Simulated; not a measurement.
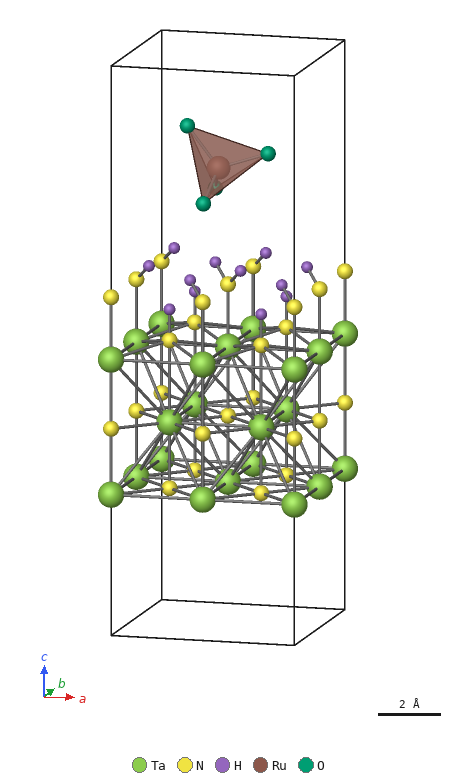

Fig. 1: The input geometry (polyhedral view of the cell of the calculation, with the vacuum cut short, seen slightly off an axis; polyhedra are completed across the faces of the cell). An atom can appear more than once, as a periodic image.

**Ta12RuH12N16O4: geometry relaxation (part 1 of 4)**

System: Ta12RuH12N16O4 (slab, 45 atoms in the cell).
Method: DFT PBE+D3(BJ), scalar-relativistic, plane waves, PAW, no spin polarisation.

The structure derives from an entry of the Crystallography Open Database. The input holds or restrains some coordinates. Forces given for the steps count only the free coordinates. It belongs to a series of runs on one base structure; here: 1 RuO4 a cell, tilted, over a top H site.

### Input
```yaml
crystal:
  lattice:
    - [6.2014901226, 0.0, 0.0]
    - [0.0, 6.2014901226, 0.0]
    - [0.0, 0.0, 27.6258371171]
  atoms:
    - { symbol: Ta, position: [0.5, 0.5, 0.2895839849] }
    - { symbol: Ta, position: [0.5, 0.0, 0.2895839849] }
    - { symbol: Ta, position: [0.0, 0.5, 0.2895839849] }
    - { symbol: Ta, position: [0.0, 0.0, 0.2895839849] }
    - { symbol: "N", position: [0.25, 0.25, 0.2895839849] }
    - { symbol: "N", position: [0.25, 0.75, 0.2895839849] }
    - { symbol: "N", position: [0.75, 0.25, 0.2895839849] }
    - { symbol: "N", position: [0.75, 0.75, 0.2895839849] }
    - { symbol: Ta, position: [0.75, 0.75, 0.3689501903] }
    - { symbol: Ta, position: [0.75, 0.25, 0.3689501903] }
    - { symbol: Ta, position: [0.25, 0.75, 0.3689501903] }
    - { symbol: Ta, position: [0.25, 0.25, 0.3689501903] }
    - { symbol: "N", position: [0.5, 0.5, 0.3689501903] }
    - { symbol: "N", position: [0.5, 0.0, 0.3689501903] }
    - { symbol: "N", position: [0.0, 0.5, 0.3689501903] }
    - { symbol: "N", position: [0.0, 0.0, 0.3689501903] }
    - { symbol: Ta, position: [0.0, 0.0, 0.4522256581] }
    - { symbol: Ta, position: [0.0, 0.5, 0.4522256581] }
    - { symbol: Ta, position: [0.5, 0.0, 0.4522256581] }
    - { symbol: Ta, position: [0.5, 0.5, 0.4522256581] }
    - { symbol: "N", position: [0.75, 0.75, 0.4676365119] }
    - { symbol: "N", position: [0.75, 0.25, 0.4676365119] }
    - { symbol: "N", position: [0.25, 0.75, 0.4676365119] }
    - { symbol: "N", position: [0.25, 0.25, 0.4676365119] }
    - { symbol: "N", position: [0.0, 0.0, 0.5272413568] }
    - { symbol: "N", position: [0.0, 0.5, 0.5272413568] }
    - { symbol: "N", position: [0.5, 0.0, 0.5272413568] }
    - { symbol: "N", position: [0.5, 0.5, 0.5272413568] }
    - { symbol: H, position: [0.9051528554, 0.0947644301, 0.5485510624] }
    - { symbol: H, position: [0.9051528554, 0.5947644301, 0.5485510624] }
    - { symbol: H, position: [0.4051528554, 0.0947644301, 0.5485510624] }
    - { symbol: H, position: [0.4051528554, 0.5947644301, 0.5485510624] }
    - { symbol: H, position: [0.0948471446, 0.9052355699, 0.5485510624] }
    - { symbol: H, position: [0.0948471446, 0.4052355699, 0.5485510624] }
    - { symbol: H, position: [0.5948471446, 0.9052355699, 0.5485510624] }
    - { symbol: H, position: [0.5948471446, 0.4052355699, 0.5485510624] }
    - { symbol: H, position: [0.75, 0.75, 0.504842936] }
    - { symbol: H, position: [0.75, 0.25, 0.504842936] }
    - { symbol: H, position: [0.25, 0.75, 0.504842936] }
    - { symbol: H, position: [0.25, 0.25, 0.504842936] }
    - { symbol: Ru, position: [0.4820220242, 0.3789858341, 0.6724169922] }
    - { symbol: O, position: [0.7427753407, 0.4133315145, 0.6910119038] }
    - { symbol: O, position: [0.4627770468, 0.1481934961, 0.6388143905] }
    - { symbol: O, position: [0.4051528554, 0.5947644301, 0.6379601178] }
    - { symbol: O, position: [0.3173774278, 0.3596182493, 0.7218779368] }
basis:
  ecutwfc: 420
kpoints:
  mp_grid: { grid: [3, 3, 1] }
hamiltonian:
  xc: pbe
  dispersion: d3bj
scf:
  occupations: { method: gaussian, width: 0.1 }
output:
  forces: true
  eigenvalues: true
  write_density: true
  write_potential: true
  elf: true
  volumetric_format: npy
relax:
  adjacent_minimum: "off"
  f_tol: 0.04
  max_steps: 100
  constraints: [{ sites: [0, 1, 2, 3, 4, 5, 6, 7, 8, 9, 10, 11, 12, 13, 14, 15] }]
efield:
  axis: 3
  dipole_correction: true
  ramp_width: 0.04
```

Run on 8 threads of Intel Xeon (Granite Rapids), 32 GiB of memory available, shared host.

Command:
```bash
dft run input.yaml --threads 8 --pin off --max-ram 20480MiB --backend cpu --events-out ev --progress --plain --runs-dir out
```

### Output
```
Engine: dft, x86_64-unknown-linux-gnu
Pseudopotentials: kind: paw
Pseudopotential: Ta, paw, valence charge 13, recommended cutoff 420 eV (normal), Ta.paw
Pseudopotential: N, paw, valence charge 5, recommended cutoff 420 eV (normal), N.paw
Pseudopotential: H, paw, valence charge 1, recommended cutoff 420 eV (normal), H.paw
Pseudopotential: Ru, paw, valence charge 16, recommended cutoff 420 eV (normal), Ru.paw
Pseudopotential: O, paw, valence charge 6, recommended cutoff 420 eV (normal), O.paw
Functional definition: PBE
  parameter kappa = 0.804
  parameter beta = 0.06672455060314922
  exchange = pbe_x(kappa = kappa, mu = beta*pi^2/3)
  correlation = pbe_c(beta = beta)
Crystal: 45 atoms, lattice volume = 1062.448 Å³
Basis set: ecut = 420 eV, 20905 PW (Γ), exchange–correlation on 90×90×384 points (8 copies of the dense FFT grid, shifted against one another)
Bands: 189, of which v1, the nominal top of the filled ones, is band 144 counted from 1 (143 counted from 0)
Symmetry: 1 space group operations
Space group: P1 (ITA 1), of the structure as read, at distance tolerance 1.0e-4 Å
k-points: 5 of 9 (time reversal used)
Non-local potential: Ta, projectors of the file, l = 0: 3, l = 1: 2, l = 2: 2, l = 3: 1
Non-local potential: N, projectors of the file, l = 0: 2, l = 1: 2, l = 2: 1
Non-local potential: H, projectors of the file, l = 0: 2, l = 1: 1
Non-local potential: Ru, projectors of the file, l = 0: 3, l = 1: 2, l = 2: 2, l = 3: 1
Non-local potential: O, projectors of the file, l = 0: 2, l = 1: 2, l = 2: 1
PAW form: soft (Blöchl's): semilocal exchange-correlation on the pseudo side does not see the compensation charge
PAW one-centre angular grid: Ta, 590 points (default); XC on 64 Gauss nodes
PAW one-centre angular grid: N, 110 points (default); XC on 64 Gauss nodes
PAW one-centre angular grid: H, 110 points (default); XC on 64 Gauss nodes
PAW one-centre angular grid: Ru, 590 points (default); XC on 64 Gauss nodes
PAW one-centre angular grid: O, 110 points (default); XC on 64 Gauss nodes
Initial density: superposition of atomic densities (neutral atoms: chi_scale 0, normalization atom), corrected by the library's trained network
Initial wavefunctions: pseudopotential atomic-orbital guess
Functional: x = pbe(κ = 0.804, μ = 0.2195149727645171), c = pbe(β = 0.06672455060314922)
SCF iter   1: F=—  HF=-133692.385931 eV  |F-HF|=—  |Δ(HF+E_count)|=         —  Δρ=3.93e-2  dr2=2.02e2  ethr=1.77e-3  p=-0.318 e·Å  D=-5.42e-2 V/Å  ΔV_dip=1.50 eV  dr2_dipole=1.18e2  V_vac-E_F(+/−)=5.30/3.80 eV  ⟨swp⟩=7.2  Hψ=4289  notcnv=0  defer=14
efield: sawtooth ramp at fractional position 0.9857 (placed from the atoms, in the widest stretch of the axis that holds none; the zero of the levels goes with the place), width 0.0400; the density the first Hamiltonian is built on has a dipole p = -0.318 e·Å; the dipole correction subtracts the counter field D = -5.42e-2 V/Å, which shifts the + side's vacuum level by +1.50 eV against the − side's; the planar-averaged density in the ramp window peaks in size at 1.6e-5 e/Å³
preconditioner: auto → LDOS  [insulator: Δε(μ)=0.164 eV  Ē_g=10.137 eV  σ=0.100 eV  W_gap=0.64  n_scr=174 (ndim 8)  ℏωp=15.5 eV  f_vac=0.562  D(μ)=6.69/eV (n_scr^D=20)  ε∞_Penn≈3.3  β→1.0]
SCF iter   2: F=—  HF=-133995.815785 eV  |F-HF|=—  |Δ(HF+E_count)|=    3.03e2  Δρ=2.28e-1  dr2=9.04e3  ethr=1.77e-3  p=-4.399 e·Å  D=-7.49e-1 V/Å  ΔV_dip=20.70 eV  dr2_dipole=5.65e3  V_vac-E_F(+/−)=22.75/2.06 eV  ⟨swp⟩=4.8  Hψ=2510  notcnv=0  defer=170  recentre
SCF iter   3: F=—  HF=-133691.217734 eV  |F-HF|=—  |Δ(HF+E_count)|=    3.05e2  Δρ=1.81e-2  dr2=7.39e0  ethr=1.77e-3  p=-0.474 e·Å  D=-8.08e-2 V/Å  ΔV_dip=2.23 eV  dr2_dipole=2.47e-2  V_vac-E_F(+/−)=5.72/3.49 eV  ⟨swp⟩=3.0  Hψ=2224  notcnv=0  defer=121
SCF iter   4: F=—  HF=-133690.535855 eV  |F-HF|=—  |Δ(HF+E_count)|=   6.82e-1  Δρ=8.24e-3  dr2=9.50e0  ethr=1.77e-3  p=-0.419 e·Å  D=-7.14e-2 V/Å  ΔV_dip=1.97 eV  dr2_dipole=5.72e0  V_vac-E_F(+/−)=5.64/3.66 eV  ⟨swp⟩=2.4  Hψ=1396  notcnv=0  defer=135
SCF iter   5: F=—  HF=-133690.459262 eV  |F-HF|=—  |Δ(HF+E_count)|=   7.66e-2  Δρ=8.21e-3  dr2=1.11e0  ethr=1.77e-3  p=-0.456 e·Å  D=-7.77e-2 V/Å  ΔV_dip=2.15 eV  dr2_dipole=2.35e-1  V_vac-E_F(+/−)=5.77/3.62 eV  ⟨swp⟩=1.0  Hψ=897  notcnv=0  defer=135
SCF iter   6: F=—  HF=-133690.392517 eV  |F-HF|=—  |Δ(HF+E_count)|=   6.67e-2  Δρ=4.11e-3  dr2=2.65e-1  ethr=3.86e-4  p=-0.449 e·Å  D=-7.65e-2 V/Å  ΔV_dip=2.11 eV  dr2_dipole=6.86e-2  V_vac-E_F(+/−)=5.92/3.81 eV  ⟨swp⟩=2.0  Hψ=1362  notcnv=0  defer=154
SCF iter   7: F=—  HF=-133690.381333 eV  |F-HF|=—  |Δ(HF+E_count)|=   1.12e-2  Δρ=2.51e-3  dr2=3.18e-1  ethr=9.21e-5  p=-0.428 e·Å  D=-7.30e-2 V/Å  ΔV_dip=2.02 eV  dr2_dipole=1.89e-1  V_vac-E_F(+/−)=5.87/3.86 eV  ⟨swp⟩=2.0  Hψ=1058  notcnv=0  defer=154
SCF iter   8: F=—  HF=-133690.378667 eV  |F-HF|=—  |Δ(HF+E_count)|=   2.67e-3  Δρ=1.77e-3  dr2=1.96e-1  ethr=9.21e-5  p=-0.429 e·Å  D=-7.30e-2 V/Å  ΔV_dip=2.02 eV  dr2_dipole=1.17e-1  V_vac-E_F(+/−)=5.87/3.86 eV  ⟨swp⟩=1.0  Hψ=897  notcnv=0  defer=164
SCF iter   9: F=—  HF=-133690.376730 eV  |F-HF|=—  |Δ(HF+E_count)|=   1.94e-3  Δρ=5.27e-4  dr2=4.04e-3  ethr=6.82e-5  p=-0.432 e·Å  D=-7.37e-2 V/Å  ΔV_dip=2.03 eV  dr2_dipole=4.39e-4  V_vac-E_F(+/−)=5.89/3.85 eV  ⟨swp⟩=1.0  Hψ=769  notcnv=0  defer=164
SCF iter  10: F=—  HF=-133690.376837 eV  |F-HF|=—  |Δ(HF+E_count)|=   1.06e-4  Δρ=2.48e-4  dr2=1.45e-3  ethr=1.40e-6  p=-0.431 e·Å  D=-7.35e-2 V/Å  ΔV_dip=2.03 eV  dr2_dipole=9.95e-5  V_vac-E_F(+/−)=5.89/3.86 eV  ⟨swp⟩=2.0  Hψ=1210  notcnv=0  defer=161
SCF iter  11: F=—  HF=-133690.376946 eV  |F-HF|=—  |Δ(HF+E_count)|=   1.09e-4  Δρ=1.71e-4  dr2=5.53e-4  ethr=5.05e-7  p=-0.431 e·Å  D=-7.33e-2 V/Å  ΔV_dip=2.03 eV  dr2_dipole=6.79e-5  V_vac-E_F(+/−)=5.89/3.87 eV  ⟨swp⟩=2.0  Hψ=933  notcnv=0  defer=161
SCF iter  12: F=—  HF=-133690.376991 eV  |F-HF|=—  |Δ(HF+E_count)|=   4.49e-5  Δρ=6.69e-5  dr2=8.87e-5  ethr=1.92e-7  p=-0.430 e·Å  D=-7.32e-2 V/Å  ΔV_dip=2.02 eV  dr2_dipole=2.25e-5  V_vac-E_F(+/−)=5.90/3.87 eV  ⟨swp⟩=2.0  Hψ=1148  notcnv=0  defer=161
SCF iter  13: F=-133690.377005 eV  HF=-133690.377005 eV  |F-HF|=4.30e-7  |Δ(HF+E_count)|=   1.43e-5  Δρ=2.61e-5  dr2=8.14e-6  ethr=1.39e-8  p=-0.430 e·Å  D=-7.32e-2 V/Å  ΔV_dip=2.02 eV  dr2_dipole=5.21e-9  V_vac-E_F(+/−)=5.90/3.87 eV  ⟨swp⟩=25.0  Hψ=10810  notcnv=0
SCF 1 converged in 13 iterations: F = -133690.377005 eV  dr2 = 8.14e-6
  greatest PAW one-centre occupation: 0.999 electrons in one spin orbital (limit 2), on the Ta atom at site 18 (counted from 0), in its partial waves of l = 0
relax step   1: F+E_penalty+E_count = -133690.37700548 eV  Δ(F+E_penalty+E_count) = +0.000e0 eV  max|allowed force component| = 8.117e-1 eV/Å  Δτ_max = 0.0000 Å  (13 SCF iters, dr2 threshold 4.00e-5 eV, accepted)
Initial density: handed on by an earlier stage of this run
Initial wavefunctions: those handed on with the density
iter 1 solved again at ethr=1.83e-4 eV; its pass at ethr=3.10e-3 eV (dr2=5.27e-1 eV) is discarded
SCF iter   1: F=—  HF=-133690.547120 eV  |F-HF|=—  |Δ(HF+E_count)|=         —  Δρ=7.74e-3  dr2=5.18e-1  ethr=1.83e-4  p=-0.430 e·Å  D=-7.32e-2 V/Å  ΔV_dip=2.02 eV  dr2_dipole=5.87e-2  V_vac-E_F(+/−)=5.91/3.89 eV  ⟨swp⟩=2.0  Hψ=3537  notcnv=0  defer=42
efield: sawtooth ramp at fractional position 0.9857 (handed on by an earlier solve), width 0.0400; the density the first Hamiltonian is built on has a dipole p = -0.430 e·Å; the dipole correction subtracts the counter field D = -7.32e-2 V/Å, which shifts the + side's vacuum level by +2.02 eV against the − side's; the planar-averaged density in the ramp window peaks in size at 4.7e-6 e/Å³
preconditioner: auto → LDOS  [metal: Δε(μ)=0.065 eV  Ē_g=9.961 eV  σ=0.100 eV  W_gap=0.35  n_scr=174 (ndim 8)  ℏωp=15.5 eV  f_vac=0.561  D(μ)=22.29/eV (n_scr^D=120)  β→1.0]
SCF iter   2: F=—  HF=-133690.489146 eV  |F-HF|=—  |Δ(HF+E_count)|=   5.80e-2  Δρ=4.07e-3  dr2=1.56e-1  ethr=1.80e-4  p=-0.423 e·Å  D=-7.21e-2 V/Å  ΔV_dip=1.99 eV  dr2_dipole=1.05e-2  V_vac-E_F(+/−)=5.87/3.88 eV  ⟨swp⟩=3.0  Hψ=1646  notcnv=0  defer=42
SCF iter   3: F=—  HF=-133690.447469 eV  |F-HF|=—  |Δ(HF+E_count)|=   4.17e-2  Δρ=1.44e-3  dr2=2.32e-2  ethr=5.42e-5  p=-0.420 e·Å  D=-7.15e-2 V/Å  ΔV_dip=1.98 eV  dr2_dipole=9.40e-4  V_vac-E_F(+/−)=5.85/3.88 eV  ⟨swp⟩=3.0  Hψ=1531  notcnv=0  defer=42
SCF iter   4: F=—  HF=-133690.444042 eV  |F-HF|=—  |Δ(HF+E_count)|=   3.43e-3  Δρ=8.35e-4  dr2=8.26e-3  ethr=8.06e-6  p=-0.420 e·Å  D=-7.15e-2 V/Å  ΔV_dip=1.98 eV  dr2_dipole=3.31e-5  V_vac-E_F(+/−)=5.85/3.88 eV  ⟨swp⟩=3.0  Hψ=1626  notcnv=0  defer=51
SCF iter   5: F=—  HF=-133690.443940 eV  |F-HF|=—  |Δ(HF+E_count)|=   1.02e-4  Δρ=6.84e-4  dr2=5.49e-3  ethr=2.87e-6  p=-0.419 e·Å  D=-7.14e-2 V/Å  ΔV_dip=1.97 eV  dr2_dipole=2.16e-5  V_vac-E_F(+/−)=5.85/3.88 eV  ⟨swp⟩=2.0  Hψ=952  notcnv=0  defer=51
SCF iter   6: F=—  HF=-133690.444159 eV  |F-HF|=—  |Δ(HF+E_count)|=   2.18e-4  Δρ=5.20e-4  dr2=2.50e-3  ethr=1.91e-6  p=-0.420 e·Å  D=-7.15e-2 V/Å  ΔV_dip=1.97 eV  dr2_dipole=4.98e-7  V_vac-E_F(+/−)=5.85/3.87 eV  ⟨swp⟩=2.0  Hψ=958  notcnv=0  defer=51
SCF iter   7: F=—  HF=-133690.444415 eV  |F-HF|=—  |Δ(HF+E_count)|=   2.56e-4  Δρ=1.50e-4  dr2=2.67e-4  ethr=8.70e-7  p=-0.421 e·Å  D=-7.16e-2 V/Å  ΔV_dip=1.98 eV  dr2_dipole=6.72e-6  V_vac-E_F(+/−)=5.85/3.87 eV  ⟨swp⟩=2.0  Hψ=1426  notcnv=0  defer=51
SCF iter   8: F=—  HF=-133690.444675 eV  |F-HF|=—  |Δ(HF+E_count)|=   2.61e-4  Δρ=7.38e-5  dr2=9.61e-5  ethr=9.28e-8  p=-0.422 e·Å  D=-7.18e-2 V/Å  ΔV_dip=1.98 eV  dr2_dipole=1.18e-5  V_vac-E_F(+/−)=5.86/3.87 eV  ⟨swp⟩=2.0  Hψ=1093  notcnv=0  defer=51
SCF iter   9: F=-133690.444693 eV  HF=-133690.444697 eV  |F-HF|=3.27e-6  |Δ(HF+E_count)|=   2.11e-5  Δρ=3.90e-5  dr2=2.03e-5  ethr=1.43e-8  p=-0.422 e·Å  D=-7.19e-2 V/Å  ΔV_dip=1.99 eV  dr2_dipole=1.55e-8  V_vac-E_F(+/−)=5.86/3.87 eV  ⟨swp⟩=24.6  Hψ=11347  notcnv=0
SCF 2 converged in 9 iterations: F = -133690.444693 eV  dr2 = 2.03e-5
[... from here on the iterations of each SCF are left out, up to the last one ...]
relax step   2: F+E_penalty+E_count = -133690.44469328 eV  Δ(F+E_penalty+E_count) = -6.769e-2 eV  max|allowed force component| = 3.132e-1 eV/Å  Δτ_max = 0.1904 Å  (9 SCF iters, dr2 threshold 4.12e-5 eV, accepted)
[... from here on the SCF iterations and repeated set-up lines of each step are left out, up to the last step ...]
SCF 3 converged in 11 iterations: F = -133690.488331 eV  dr2 = 3.93e-6
relax step   3: F+E_penalty+E_count = -133690.48833149 eV  Δ(F+E_penalty+E_count) = -4.364e-2 eV  max|allowed force component| = 1.243e-1 eV/Å  Δτ_max = 0.1985 Å  (11 SCF iters, dr2 threshold 6.13e-6 eV, accepted)
SCF 4 converged in 12 iterations: F = -133690.521023 eV  dr2 = 7.89e-7
relax step   4: F+E_penalty+E_count = -133690.52102311 eV  Δ(F+E_penalty+E_count) = -3.269e-2 eV  max|allowed force component| = 2.133e-1 eV/Å  Δτ_max = 0.1937 Å  (12 SCF iters, dr2 threshold 2.30e-6 eV, accepted)
SCF 5 converged in 11 iterations: F = -133690.549857 eV  dr2 = 2.80e-6
relax step   5: F+E_penalty+E_count = -133690.54985742 eV  Δ(F+E_penalty+E_count) = -2.883e-2 eV  max|allowed force component| = 3.095e-1 eV/Å  Δτ_max = 0.1920 Å  (11 SCF iters, dr2 threshold 7.16e-6 eV, accepted)
SCF 6 converged in 9 iterations: F = -133690.581395 eV  dr2 = 4.73e-5
relax step   6: F+E_penalty+E_count = -133690.58139495 eV  Δ(F+E_penalty+E_count) = -3.154e-2 eV  max|allowed force component| = 2.953e-1 eV/Å  Δτ_max = 0.1960 Å  (9 SCF iters, dr2 threshold 9.58e-5 eV, accepted)
SCF 7 converged in 9 iterations: F = -133690.620294 eV  dr2 = 5.23e-5
relax step   7: F+E_penalty+E_count = -133690.62029372 eV  Δ(F+E_penalty+E_count) = -3.890e-2 eV  max|allowed force component| = 3.344e-1 eV/Å  Δτ_max = 0.1933 Å  (9 SCF iters, dr2 threshold 7.93e-5 eV, accepted)
SCF 8 converged in 9 iterations: F = -133690.662662 eV  dr2 = 5.05e-5
relax step   8: F+E_penalty+E_count = -133690.66266248 eV  Δ(F+E_penalty+E_count) = -4.237e-2 eV  max|allowed force component| = 4.545e-1 eV/Å  Δτ_max = 0.1948 Å  (9 SCF iters, dr2 threshold 1.00e-4 eV, accepted)
SCF 9 converged in 9 iterations: F = -133690.729410 eV  dr2 = 5.74e-5
relax step   9: F+E_penalty+E_count = -133690.72941042 eV  Δ(F+E_penalty+E_count) = -6.675e-2 eV  max|allowed force component| = 5.155e-1 eV/Å  Δτ_max = 0.1953 Å  (9 SCF iters, dr2 threshold 1.00e-4 eV, accepted)
SCF 10 converged in 9 iterations: F = -133690.854939 eV  dr2 = 5.33e-5
relax step  10: F+E_penalty+E_count = -133690.85493916 eV  Δ(F+E_penalty+E_count) = -1.255e-1 eV  max|allowed force component| = 5.998e-1 eV/Å  Δτ_max = 0.1912 Å  (9 SCF iters, dr2 threshold 1.00e-4 eV, accepted)
SCF 11 converged in 10 iterations: F = -133691.088806 eV  dr2 = 1.41e-5
relax step  11: F+E_penalty+E_count = -133691.08880558 eV  Δ(F+E_penalty+E_count) = -2.339e-1 eV  max|allowed force component| = 8.922e-1 eV/Å  Δτ_max = 0.1951 Å  (10 SCF iters, dr2 threshold 1.00e-4 eV, accepted)
SCF 12 converged in 9 iterations: F = -133691.252892 eV  dr2 = 5.60e-5
relax step  12: F+E_penalty+E_count = -133691.25289228 eV  Δ(F+E_penalty+E_count) = -1.641e-1 eV  max|allowed force component| = 1.272e0 eV/Å  Δτ_max = 0.1957 Å  (9 SCF iters, dr2 threshold 1.00e-4 eV, accepted)
SCF 13 converged in 9 iterations: F = -133691.443391 eV  dr2 = 6.26e-5
relax step  13: F+E_penalty+E_count = -133691.44339144 eV  Δ(F+E_penalty+E_count) = -1.905e-1 eV  max|allowed force component| = 3.182e-1 eV/Å  Δτ_max = 0.2000 Å  (9 SCF iters, dr2 threshold 1.00e-4 eV, accepted)
SCF 14 converged in 10 iterations: F = -133691.487192 eV  dr2 = 3.25e-6
relax step  14: F+E_penalty+E_count = -133691.48719237 eV  Δ(F+E_penalty+E_count) = -4.380e-2 eV  max|allowed force component| = 6.440e-1 eV/Å  Δτ_max = 0.1923 Å  (10 SCF iters, dr2 threshold 6.34e-6 eV, accepted)
SCF 15 converged in 9 iterations: F = -133691.532823 eV  dr2 = 1.60e-5
relax step  15: F+E_penalty+E_count = -133691.53282271 eV  Δ(F+E_penalty+E_count) = -4.563e-2 eV  max|allowed force component| = 1.909e-1 eV/Å  Δτ_max = 0.2000 Å  (9 SCF iters, dr2 threshold 2.60e-5 eV, accepted)
SCF 16 converged in 10 iterations: F = -133691.435622 eV  dr2 = 1.12e-6
relax step  16: F+E_penalty+E_count = -133691.43562188 eV  Δ(F+E_penalty+E_count) = +9.720e-2 eV  max|allowed force component| = 8.501e-1 eV/Å  Δτ_max = 0.1800 Å  (10 SCF iters, dr2 threshold 3.20e-6 eV, rejected (line search))
SCF 17 converged in 13 iterations: F = -133691.544709 eV  dr2 = 9.07e-8
relax step  17: F+E_penalty+E_count = -133691.54470865 eV  Δ(F+E_penalty+E_count) = -1.189e-2 eV  max|allowed force component| = 1.214e-1 eV/Å  Δτ_max = 0.0900 Å  (13 SCF iters, accepted)
SCF 18 converged in 12 iterations: F = -133691.544468 eV  dr2 = 7.27e-8
```

Run time: the PBE+D3(BJ) relaxation behind this (45 atoms in its input) needed 6.3 min of wall time on 8 threads of Intel Xeon 6975P-C (Granite Rapids). The machine was shared, and the program was a development build.
